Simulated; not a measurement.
# P on the Al site in Al₂ZnS₄: how the atoms around it move

P on the Al site in Al₂ZnS₄, a crystal with space group Fd3̄m: neutral, in a supercell of 56 atoms. The atoms were relaxed with PBEsol.

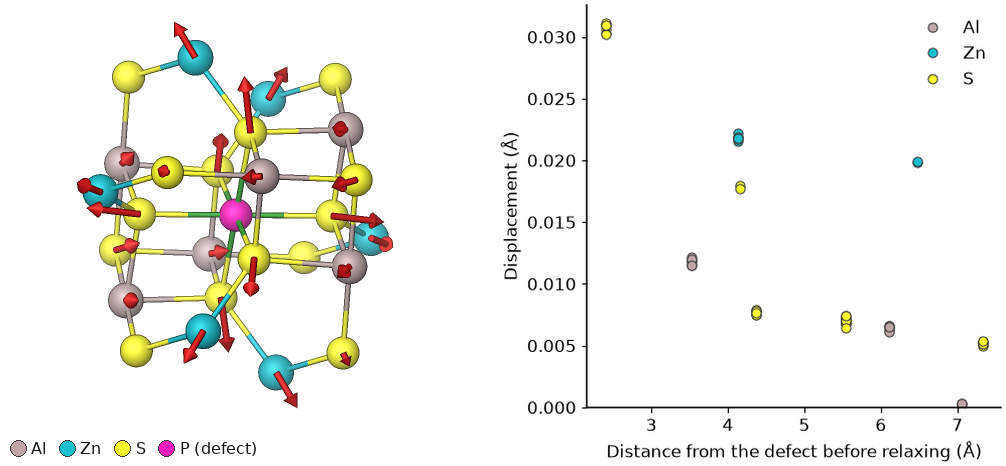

Left: the surroundings of the defect before relaxing, with arrows 48 times as long as the displacements. Right: how far each other atom moves.

The nearest neighbours of the P atom are six S. Their distance from it grows from 2.41 to 2.44 Å on average. The largest displacement of another atom is 0.03 Å; beyond 5.0 Å, half the shortest distance between a defect and its periodic image, no atom moves by more than 0.02 Å.

Cost of the run (relaxation of atoms, PBEsol, Al15Zn8PS32, 56 atoms, k-mesh 1×1×1, cutoff 420 eV): 37 s of wall time on 4 threads of Arm Neoverse V2, shared host.
